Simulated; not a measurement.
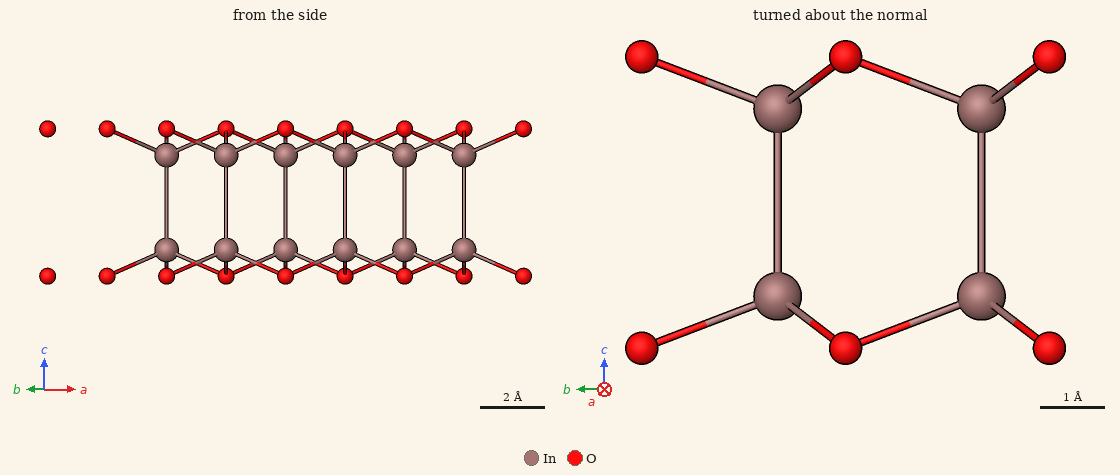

A ball-and-stick picture of a periodic slab, seen from the side and turned about the normal. The surface normal points up in side views; the vacuum is left out. 3×2 cells are drawn in the plane, with atoms at the edges repeated.

The cell holds 2 In, 2 O.

Q: How is each face terminated?

A: The top face ends in O, the bottom face in O. The two faces are alike.

Q: Estimate the thickness.

A: About 4.6 Å from the lowest to the highest atom.

Q: How are the atomic planes stacked?

A: Four planes: O / In / In / O.

The structure was taken from a structure listed in the Materials Project. The cell was then strained or its atoms displaced on purpose. It was run through an electronic-structure code as a DFT input.

At this level of theory the run's own cell isn't at rest (stretched, at -6 GPa and forces up to 1.3 eV/Å), so its distances can differ from those at equilibrium, the more so the softer the solid.

The PBEsol single point behind this (4 atoms in its input) took 17 s (wall time) on one thread of Intel Xeon Platinum 8259CL (Skylake/Cascade Lake), with a peak memory of 0.49 GiB. The host was shared, so the time is rough. The program was a development build.
